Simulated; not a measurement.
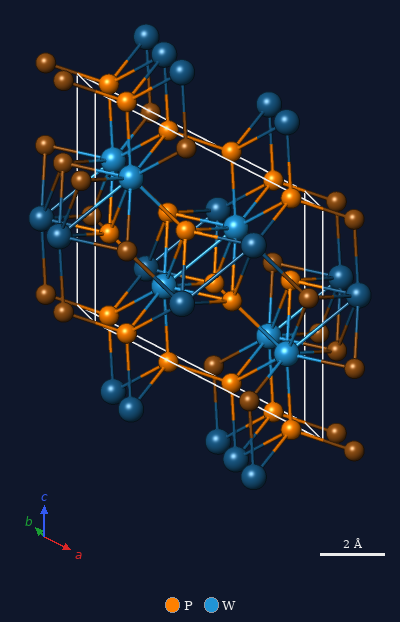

Figure 1. The input geometry (ball-and-stick view of the cell of the calculation, seen slightly off an axis; neighbours outside the cell are drawn fainter). An atom can appear more than once, as a periodic image.

Run report: WP₂, geometry relaxation (part 1 of 2)

WP₂ (12 atoms in the cell), computed with DFT PBEsol, scalar-relativistic, plane waves, PAW, no spin polarisation.

The structure derives from an entry of the Crystallography Open Database. It belongs to a series of runs on one base structure; here: biaxial strain in the a-b plane, c and atoms relaxed: -1.0 %.

Output
```
Engine: dft, aarch64-unknown-linux-gnu
Pseudopotentials: kind: paw
Pseudopotential: P, paw, valence charge 5, recommended cutoff 420 eV (normal), P.paw
Pseudopotential: W, paw, valence charge 14, recommended cutoff 420 eV (normal), W.paw
Functional definition: PBEsol
  exchange = pbesol_x
  correlation = pbesol_c
Crystal: 12 atoms, lattice volume = 170.616 Å³
Basis set: ecut = 420 eV, 3331 PW (Γ), exchange–correlation on 120×48×100 points (8 copies of the dense FFT grid, shifted against one another)
Bands: 60, of which v1, the nominal top of the filled ones, is band 48 counted from 1 (47 counted from 0)
Symmetry: 8 space group operations
Space group: C2/m (ITA 12), of the structure as read, at distance tolerance 5.5e-5 Å
k-points: 140 of 432
Non-local potential: P, projectors of the file, l = 0: 2, l = 1: 2, l = 2: 2
Non-local potential: W, projectors of the file, l = 0: 3, l = 1: 2, l = 2: 2, l = 3: 1
PAW form: soft (Blöchl's): semilocal exchange-correlation on the pseudo side does not see the compensation charge
PAW frozen core: P, regenerated for the run's functional, and the local potential with it (the file was generated under x = pbe(κ = 0.804, μ = 0.2195149727645171), c = pbe(β = 0.06672455060314922))
PAW frozen core: W, regenerated for the run's functional, and the local potential with it (the file was generated under x = pbe(κ = 0.804, μ = 0.2195149727645171), c = pbe(β = 0.06672455060314922))
PAW one-centre angular grid: P, 110 points (default); XC on 64 Gauss nodes
PAW one-centre angular grid: W, 590 points (default); XC on 64 Gauss nodes
Initial density: superposition of atomic densities (neutral atoms: chi_scale 0, normalization atom), corrected by the library's trained network
Initial wavefunctions: pseudopotential atomic-orbital guess
Functional: x = pbesol(κ = 0.804, μ = 0.12345679012345678), c = pbesol(β = 0.046)
SCF iter   1: F=—  HF=-46952.366623 eV  |F-HF|=—  |Δ(HF+E_count)|=         —  Δρ=1.00e-2  dr2=2.19e-1  ethr=1.77e-3  ⟨swp⟩=6.8  Hψ=36448  notcnv=0  defer=1
preconditioner: auto → Kerker (q_TF=auto, 2.479 Å⁻¹)  [metal: Δε(μ)=0.001 eV  Ē_g=8.160 eV  σ=0.100 eV  W_gap=0.01  n_scr=40 (ndim 8)  ℏωp=22.7 eV  f_vac=0.000  D(μ)=2.73/eV (n_scr^D=12)]
SCF iter   2: F=—  HF=-46952.333947 eV  |F-HF|=—  |Δ(HF+E_count)|=   3.27e-2  Δρ=5.25e-3  dr2=5.48e-2  ethr=2.28e-4  ⟨swp⟩=1.0  Hψ=9661  notcnv=0  defer=4
SCF iter   3: F=—  HF=-46952.324430 eV  |F-HF|=—  |Δ(HF+E_count)|=   9.52e-3  Δρ=6.27e-4  dr2=5.25e-4  ethr=5.71e-5  ⟨swp⟩=2.0  Hψ=10867  notcnv=0  defer=4
SCF iter   4: F=—  HF=-46952.324426 eV  |F-HF|=—  |Δ(HF+E_count)|=   4.20e-6  Δρ=1.16e-4  dr2=3.28e-5  ethr=5.46e-7  ⟨swp⟩=2.0  Hψ=12136  notcnv=0  defer=4
SCF iter   5: F=—  HF=-46952.324331 eV  |F-HF|=—  |Δ(HF+E_count)|=   9.48e-5  Δρ=3.26e-5  dr2=3.93e-6  ethr=3.41e-8  ⟨swp⟩=2.4  Hψ=12335  notcnv=0  defer=8
SCF iter   6: F=—  HF=-46952.324331 eV  |F-HF|=—  |Δ(HF+E_count)|=   3.69e-7  Δρ=6.05e-6  dr2=1.87e-7  ethr=4.09e-9  ⟨swp⟩=2.0  Hψ=10555  notcnv=0  defer=8
SCF iter   7: F=-46952.324331 eV  HF=-46952.324331 eV  |F-HF|=6.03e-9  |Δ(HF+E_count)|=   2.56e-8  Δρ=1.47e-6  dr2=9.01e-9  ethr=1.04e-10  ⟨swp⟩=10.6  Hψ=35341  notcnv=0
SCF 1 converged in 7 iterations: F = -46952.324331 eV  dr2 = 9.01e-9
  greatest PAW one-centre occupation: 1.000 electrons in one spin orbital (limit 2), on the W atom at site 11 (counted from 0), in its partial waves of l = 0
relax step   1: F+E_penalty+E_count = -46952.32433054 eV  Δ(F+E_penalty+E_count) = +0.000e0 eV  max|allowed force component| = 1.047e-1 eV/Å  Δτ_max = 0.0000 Å  P = +2.914 GPa  Ω = 170.616 Å³  fix = [a, b, gamma]  reactions: a +4.970, b +3.617 GPa  (7 SCF iters, dr2 threshold 1.00e-7 eV, accepted)
Crystal: 12 atoms, lattice volume = 170.845 Å³
Basis set: ecut = 420 eV, 3343 PW (Γ), exchange–correlation on 120×48×100 points (8 copies of the dense FFT grid, shifted against one another)
Initial density: handed on by an earlier stage of this run
Initial wavefunctions: those handed on with the density
iter 1 solved again at ethr=8.56e-7 eV; its pass at ethr=3.10e-3 eV (dr2=8.22e-4 eV) is discarded
SCF iter   1: F=—  HF=-46952.326614 eV  |F-HF|=—  |Δ(HF+E_count)|=         —  Δρ=5.24e-4  dr2=8.41e-4  ethr=8.56e-7  ⟨swp⟩=2.9  Hψ=36927  notcnv=0
preconditioner: auto → Kerker (q_TF=auto, 2.478 Å⁻¹)  [metal: Δε(μ)=0.002 eV  Ē_g=8.182 eV  σ=0.100 eV  W_gap=0.01  n_scr=40 (ndim 8)  ℏωp=22.7 eV  f_vac=0.000  D(μ)=3.06/eV (n_scr^D=14)]
SCF iter   2: F=—  HF=-46952.326517 eV  |F-HF|=—  |Δ(HF+E_count)|=   9.69e-5  Δρ=2.99e-4  dr2=3.02e-4  ethr=8.56e-7  ⟨swp⟩=1.0  Hψ=8400  notcnv=0
SCF iter   3: F=—  HF=-46952.326357 eV  |F-HF|=—  |Δ(HF+E_count)|=   1.60e-4  Δρ=3.57e-5  dr2=9.02e-6  ethr=3.15e-7  ⟨swp⟩=2.3  Hψ=11181  notcnv=0
iter 4 did not close the SCF: its close was put off for the readings that it lacked (scf_convergence_deferred on its scf_iter line)
SCF iter   4: F=-46952.326355 eV  HF=-46952.326355 eV  |F-HF|=1.16e-7  |Δ(HF+E_count)|=   2.03e-6  Δρ=1.36e-5  dr2=2.77e-7  ethr=9.40e-9  ⟨swp⟩=2.0  Hψ=11168  notcnv=0
iter 5 did not close the SCF: its close was put off for the readings that it lacked (scf_convergence_deferred on its scf_iter line)
SCF iter   5: F=-46952.326355 eV  HF=-46952.326355 eV  |F-HF|=6.62e-9  |Δ(HF+E_count)|=   5.33e-8  Δρ=2.12e-6  dr2=1.29e-8  ethr=2.89e-10  ⟨swp⟩=2.0  Hψ=12523  notcnv=0
SCF iter   6: F=-46952.326355 eV  HF=-46952.326355 eV  |F-HF|=4.51e-10  |Δ(HF+E_count)|=   1.99e-9  Δρ=5.68e-7  dr2=9.13e-10  ethr=1.34e-11  ⟨swp⟩=2.7  Hψ=25012  notcnv=0
SCF 2 converged in 6 iterations: F = -46952.326355 eV  dr2 = 9.13e-10
relax step   2: F+E_penalty+E_count = -46952.32635528 eV  Δ(F+E_penalty+E_count) = -2.025e-3 eV  max|allowed force component| = 3.394e-2 eV/Å  Δτ_max = 0.0064 Å  P = +2.537 GPa  Ω = 170.845 Å³  energy of the carried Pulay correction = -7.248e-5 eV  fix = [a, b, gamma]  reactions: a +4.574, b +3.306 GPa  (6 SCF iters, dr2 threshold 6.86e-7 eV, accepted)
Crystal: 12 atoms, lattice volume = 170.714 Å³
Basis set: ecut = 420 eV, 3335 PW (Γ), exchange–correlation on 120×48×100 points (8 copies of the dense FFT grid, shifted against one another)
iter 1 solved again at ethr=2.09e-7 eV; its pass at ethr=3.10e-3 eV (dr2=2.01e-4 eV) is discarded
SCF iter   1: F=—  HF=-46952.326683 eV  |F-HF|=—  |Δ(HF+E_count)|=         —  Δρ=2.29e-4  dr2=1.98e-4  ethr=2.09e-7  ⟨swp⟩=2.0  Hψ=36362  notcnv=0
preconditioner: auto → Kerker (q_TF=auto, 2.479 Å⁻¹)  [metal: Δε(μ)=0.002 eV  Ē_g=8.186 eV  σ=0.100 eV  W_gap=0.01  n_scr=40 (ndim 8)  ℏωp=22.7 eV  f_vac=0.000  D(μ)=3.03/eV (n_scr^D=14)]
SCF iter   2: F=—  HF=-46952.326660 eV  |F-HF|=—  |Δ(HF+E_count)|=   2.33e-5  Δρ=1.27e-4  dr2=6.66e-5  ethr=2.07e-7  ⟨swp⟩=1.0  Hψ=8400  notcnv=0
SCF iter   3: F=—  HF=-46952.326647 eV  |F-HF|=—  |Δ(HF+E_count)|=   1.32e-5  Δρ=1.73e-5  dr2=2.24e-6  ethr=6.94e-8  ⟨swp⟩=2.3  Hψ=10689  notcnv=0
iter 4 did not close the SCF: its close was put off for the readings that it lacked (scf_convergence_deferred on its scf_iter line)
SCF iter   4: F=-46952.326646 eV  HF=-46952.326646 eV  |F-HF|=4.62e-8  |Δ(HF+E_count)|=   4.87e-7  Δρ=6.12e-6  dr2=8.00e-8  ethr=2.33e-9  ⟨swp⟩=2.0  Hψ=11072  notcnv=0
iter 5 did not close the SCF: its close was put off for the readings that it lacked (scf_convergence_deferred on its scf_iter line)
SCF iter   5: F=-46952.326646 eV  HF=-46952.326646 eV  |F-HF|=7.35e-10  |Δ(HF+E_count)|=   1.62e-8  Δρ=1.05e-6  dr2=2.23e-9  ethr=8.33e-11  ⟨swp⟩=2.0  Hψ=11965  notcnv=0
SCF iter   6: F=-46952.326646 eV  HF=-46952.326646 eV  |F-HF|=1.96e-10  |Δ(HF+E_count)|=  2.40e-10  Δρ=2.72e-7  dr2=2.74e-10  ethr=2.32e-12  ⟨swp⟩=1.2  Hψ=21958  notcnv=0
SCF 3 converged in 6 iterations: F = -46952.326646 eV  dr2 = 2.74e-10
relax step   3: F+E_penalty+E_count = -46952.32664637 eV  Δ(F+E_penalty+E_count) = -2.911e-4 eV  max|allowed force component| = 1.292e-2 eV/Å  Δτ_max = 0.0015 Å  P = +2.702 GPa  Ω = 170.714 Å³  energy of the carried Pulay correction = -3.099e-5 eV  fix = [a, b, gamma]  reactions: a +4.638, b +3.418 GPa  (6 SCF iters, dr2 threshold 2.12e-7 eV, accepted)
Crystal: 12 atoms, lattice volume = 170.732 Å³
iter 1 solved again at ethr=3.81e-8 eV; its pass at ethr=3.10e-3 eV (dr2=3.66e-5 eV) is discarded
SCF iter   1: F=—  HF=-46952.326709 eV  |F-HF|=—  |Δ(HF+E_count)|=         —  Δρ=1.42e-4  dr2=4.24e-5  ethr=3.81e-8  ⟨swp⟩=2.9  Hψ=36852  notcnv=0
preconditioner: auto → Kerker (q_TF=auto, 2.479 Å⁻¹)  [metal: Δε(μ)=0.003 eV  Ē_g=8.185 eV  σ=0.100 eV  W_gap=0.02  n_scr=40 (ndim 8)  ℏωp=22.7 eV  f_vac=0.000  D(μ)=3.03/eV (n_scr^D=14)]
SCF iter   2: F=—  HF=-46952.326700 eV  |F-HF|=—  |Δ(HF+E_count)|=   8.38e-6  Δρ=7.84e-5  dr2=1.38e-5  ethr=3.81e-8  ⟨swp⟩=1.2  Hψ=8570  notcnv=0
SCF iter   3: F=—  HF=-46952.326696 eV  |F-HF|=—  |Δ(HF+E_count)|=   4.72e-6  Δρ=9.21e-6  dr2=2.65e-7  ethr=1.44e-8  ⟨swp⟩=2.0  Hψ=12203  notcnv=0
iter 4 did not close the SCF: its close was put off for the readings that it lacked (scf_convergence_deferred on its scf_iter line)
SCF iter   4: F=-46952.326695 eV  HF=-46952.326695 eV  |F-HF|=5.03e-9  |Δ(HF+E_count)|=   6.75e-8  Δρ=2.76e-6  dr2=1.06e-8  ethr=2.76e-10  ⟨swp⟩=2.0  Hψ=12598  notcnv=0
iter 5 did not close the SCF: its close was put off for the readings that it lacked (scf_convergence_deferred on its scf_iter line)
SCF iter   5: F=-46952.326695 eV  HF=-46952.326695 eV  |F-HF|=1.53e-10  |Δ(HF+E_count)|=   1.45e-9  Δρ=4.02e-7  dr2=3.41e-10  ethr=1.10e-11  ⟨swp⟩=2.0  Hψ=12134  notcnv=0
SCF iter   6: F=-46952.326695 eV  HF=-46952.326695 eV  |F-HF|=7.28e-12  |Δ(HF+E_count)|=  2.91e-11  Δρ=7.48e-8  dr2=1.79e-11  ethr=1.00e-12  ⟨swp⟩=2.1  Hψ=20409  notcnv=0
SCF 4 converged in 6 iterations: F = -46952.326695 eV  dr2 = 1.79e-11
relax step   4: F+E_penalty+E_count = -46952.32669548 eV  Δ(F+E_penalty+E_count) = -4.911e-5 eV  max|allowed force component| = 8.568e-3 eV/Å  Δτ_max = 0.0009 Å  P = +2.682 GPa  Ω = 170.732 Å³  energy of the carried Pulay correction = -3.660e-5 eV  fix = [a, b, gamma]  reactions: a +4.615, b +3.416 GPa  (6 SCF iters, dr2 threshold 4.06e-8 eV, accepted)
Crystal: 12 atoms, lattice volume = 170.739 Å³
iter 1 solved again at ethr=4.87e-9 eV; its pass at ethr=3.10e-3 eV (dr2=4.67e-6 eV) is discarded
SCF iter   1: F=—  HF=-46952.326707 eV  |F-HF|=—  |Δ(HF+E_count)|=         —  Δρ=4.65e-5  dr2=5.19e-6  ethr=4.87e-9  ⟨swp⟩=2.4  Hψ=36479  notcnv=0
preconditioner: auto → Kerker (q_TF=auto, 2.479 Å⁻¹)  [metal: Δε(μ)=0.003 eV  Ē_g=8.185 eV  σ=0.100 eV  W_gap=0.02  n_scr=40 (ndim 8)  ℏωp=22.7 eV  f_vac=0.000  D(μ)=3.04/eV (n_scr^D=14)]
SCF iter   2: F=—  HF=-46952.326706 eV  |F-HF|=—  |Δ(HF+E_count)|=   7.05e-7  Δρ=2.57e-5  dr2=1.67e-6  ethr=4.87e-9  ⟨swp⟩=1.2  Hψ=8485  notcnv=0
SCF iter   3: F=—  HF=-46952.326705 eV  |F-HF|=—  |Δ(HF+E_count)|=   5.63e-7  Δρ=3.27e-6  dr2=3.61e-8  ethr=1.74e-9  ⟨swp⟩=2.0  Hψ=12114  notcnv=0
iter 4 did not close the SCF: its close was put off for the readings that it lacked (scf_convergence_deferred on its scf_iter line)
SCF iter   4: F=-46952.326705 eV  HF=-46952.326705 eV  |F-HF|=4.95e-10  |Δ(HF+E_count)|=   9.60e-9  Δρ=9.86e-7  dr2=1.22e-9  ethr=3.76e-11  ⟨swp⟩=2.0  Hψ=12510  notcnv=0
iter 5 did not close the SCF: its close was put off for the readings that it lacked (scf_convergence_deferred on its scf_iter line)
SCF iter   5: F=-46952.326705 eV  HF=-46952.326705 eV  |F-HF|=3.64e-11  |Δ(HF+E_count)|=  6.55e-11  Δρ=1.35e-7  dr2=2.78e-11  ethr=1.27e-12  ⟨swp⟩=2.0  Hψ=12410  notcnv=0
SCF iter   6: F=-46952.326705 eV  HF=-46952.326705 eV  |F-HF|=2.91e-11  |Δ(HF+E_count)|=  1.46e-11  Δρ=2.24e-8  dr2=1.10e-12  ethr=1.00e-12  ⟨swp⟩=2.0  Hψ=21213  notcnv=0
SCF 5 converged in 6 iterations: F = -46952.326705 eV  dr2 = 1.10e-12
relax step   5: F+E_penalty+E_count = -46952.32670527 eV  Δ(F+E_penalty+E_count) = -9.793e-6 eV  max|allowed force component| = 1.397e-3 eV/Å  Δτ_max = 0.0003 Å  P = +2.674 GPa  Ω = 170.739 Å³  energy of the carried Pulay correction = -3.885e-5 eV  fix = [a, b, gamma]  reactions: a +4.610, b +3.410 GPa  (6 SCF iters, dr2 threshold 4.59e-9 eV, accepted)
Initial wavefunctions: pseudopotential atomic-orbital guess (no wavefunctions were taken with the density)
iter 1 solved again at ethr=1.34e-7 eV; its pass at ethr=3.10e-3 eV (dr2=1.29e-4 eV) is discarded
SCF iter   1: F=—  HF=-46952.326847 eV  |F-HF|=—  |Δ(HF+E_count)|=         —  Δρ=1.86e-5  dr2=1.33e-8  ethr=1.34e-7  ⟨swp⟩=3.5  Hψ=58073  notcnv=0
eigensolver tolerance schedule: the retry pair's looser diagonalisation over-reported the residual by 9669.54 of it (diagonalisation noise at 0.72 of the residual, at the tolerance the schedule requests for it); recorded, not acted on — ethr = c·dr2/N_el stays at c = 1.0e-1
SCF iter   2: F=—  HF=-46952.326745 eV  |F-HF|=—  |Δ(HF+E_count)|=   1.02e-4  Δρ=9.44e-6  dr2=3.56e-9  ethr=1.39e-11  ⟨swp⟩=3.5  Hψ=20216  notcnv=0
SCF iter   3: F=—  HF=-46952.326746 eV  |F-HF|=—  |Δ(HF+E_count)|=   1.04e-7  Δρ=5.04e-7  dr2=5.84e-11  ethr=3.71e-12  ⟨swp⟩=1.0  Hψ=8400  notcnv=0
iter 4 did not close the SCF: its close was put off for the readings that it lacked (scf_convergence_deferred on its scf_iter line)
SCF iter   4: F=-46952.326746 eV  HF=-46952.326746 eV  |F-HF|=7.28e-12  |Δ(HF+E_count)|=  2.11e-10  Δρ=1.07e-7  dr2=8.78e-12  ethr=1.00e-12  ⟨swp⟩=1.0  Hψ=8400  notcnv=0
iter 5 did not close the SCF: its close was put off for the readings that it lacked (scf_convergence_deferred on its scf_iter line)
SCF iter   5: F=-46952.326746 eV  HF=-46952.326746 eV  |F-HF|=1.46e-11  |Δ(HF+E_count)|=    0.00e0  Δρ=3.76e-8  dr2=1.43e-12  ethr=1.00e-12  ⟨swp⟩=1.0  Hψ=8400  notcnv=0
iter 6 did not close the SCF: its close was put off for the readings that it lacked (scf_convergence_deferred on its scf_iter line)
SCF iter   6: F=-46952.326746 eV  HF=-46952.326746 eV  |F-HF|=1.46e-11  |Δ(HF+E_count)|=  1.46e-11  Δρ=1.30e-8  dr2=1.77e-13  ethr=1.00e-12  ⟨swp⟩=1.0  Hψ=8400  notcnv=0
iter 7 did not close the SCF: its close was put off for the readings that it lacked (scf_convergence_deferred on its scf_iter line)
SCF iter   7: F=-46952.326746 eV  HF=-46952.326746 eV  |F-HF|=2.91e-11  |Δ(HF+E_count)|=  1.46e-11  Δρ=4.37e-9  dr2=1.95e-14  ethr=1.00e-12  ⟨swp⟩=1.0  Hψ=8400  notcnv=0
SCF iter   8: F=-46952.326746 eV  HF=-46952.326746 eV  |F-HF|=1.46e-11  |Δ(HF+E_count)|=  1.46e-11  Δρ=1.27e-9  dr2=1.69e-15  ethr=1.00e-12  ⟨swp⟩=3.7  Hψ=26173  notcnv=0
SCF 6 converged in 8 iterations: F = -46952.326746 eV  dr2 = 1.69e-15
relax step   6: F+E_penalty+E_count = -46952.32674560 eV  Δ(F+E_penalty+E_count) = -4.032e-5 eV  max|allowed force component| = 1.401e-3 eV/Å  Δτ_max = 0.0000 Å  P = +2.674 GPa  Ω = 170.739 Å³  fix = [a, b, gamma]  reactions: a +4.610, b +3.410 GPa  stress off target by 4.40e-3 GPa on what of the cell is left free  SCF on the basis re-selected at this cell (its energy is not comparable with the rows above)  (8 SCF iters)
```

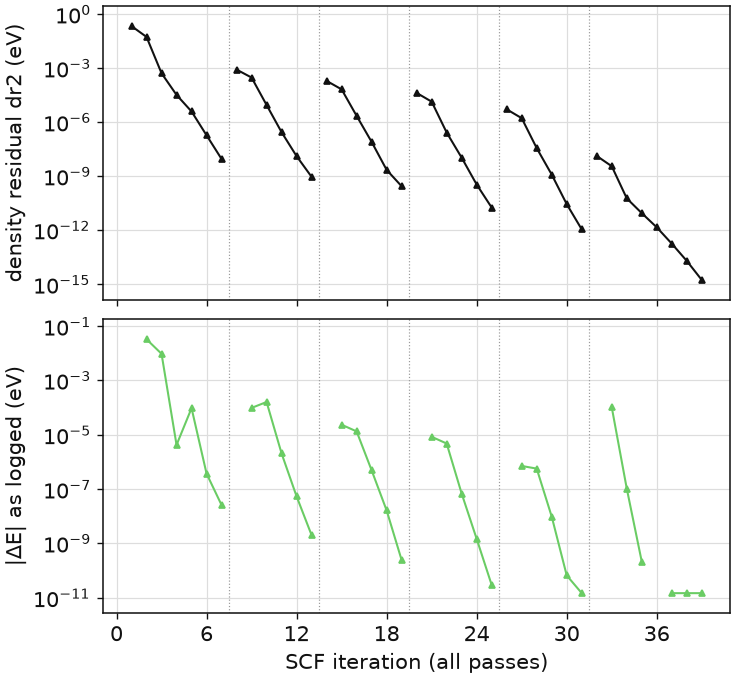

Figure 2. Convergence of the self-consistent field: density residual dr2 and size of the energy change against the SCF iteration. The dotted lines part the SCF passes of the relaxation: geometry steps, rejected trials and re-solves on a re-selected basis. The 6 passes take 6 to 8 iterations each, 39 in all.

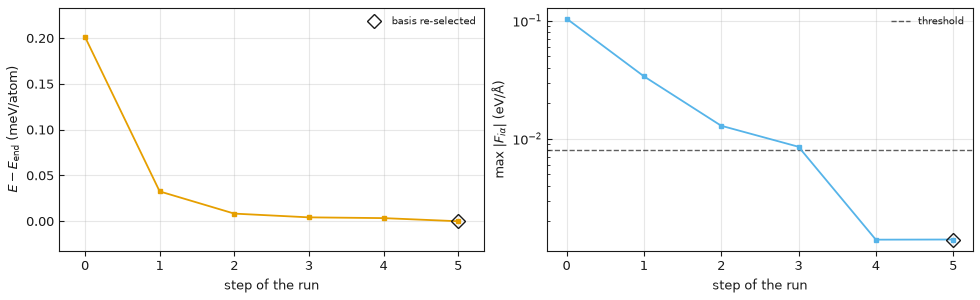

Figure 3. Progress of the relaxation, step by step (the first geometry is step 0 here and step 1 in the log). The largest moves relative to the cell, 0.007 Å, are those of P3, P4, P7 and P8. Largest moves by element: P 0.007 Å, W 0.002 Å. Over 4 geometry steps the energy falls by 0.2 meV per atom. Largest force component: 0.1 eV/Å at the start, 0.0014 eV/Å at the end. Pressure: 2.91 GPa at the start and 2.67 GPa at the end. A last SCF at the same geometry on a re-selected plane-wave basis shifts the energy by next to nothing (0.0 meV per atom). (Atoms are counted from 1 in the order of the input.)

```
basis re-selected at this cell: Δ(F+E_penalty+E_count) = -4.032e-5 eV, ΔP = +0.000 GPa vs the last step (what re-selecting the basis moved, of the pressure what is left beyond the Pulay correction that the steps carried, after the strain that the cell walked since its last selection, with what the two solves' SCF thresholds leave and, on support functions, any second-order correction that the steps lacked; it is no measure of the basis error at this ecutwfc). This SCF's stress stands 4.40e-3 GPa from its target on what of the cell is left free (relax.cell.stress_tol is 1.50e-2 GPa) and its largest allowed force component is 1.40e-3 eV/Å (relax.f_tol is 8.00e-3 eV/Å): within both
SCF converged after 8 iterations
Free energy (F): -46952.326746 eV
Harris-Foulkes:  -46952.326746 eV  (|F-HF|=1.46e-11)
Internal energy: -46952.311572 eV  (E = F + TS)
E sigma→0 (E₀):  -46952.319159 eV
Entropy (-TS):   -0.015174 eV (-1.265 meV/atom)
Fermi energy:    16.114391 eV
```

Run time: the PBEsol cell relaxation behind this (12 atoms in its input) needed 7.6 min of wall time on one thread of Arm Neoverse V2, with a peak memory of 1.1 GiB. The command was `dft run input.yaml --threads 1 --pin off --max-ram 2560MiB --backend cpu --events-out ev --progress --plain --runs-dir out`. The host was shared, and the program was a development build.
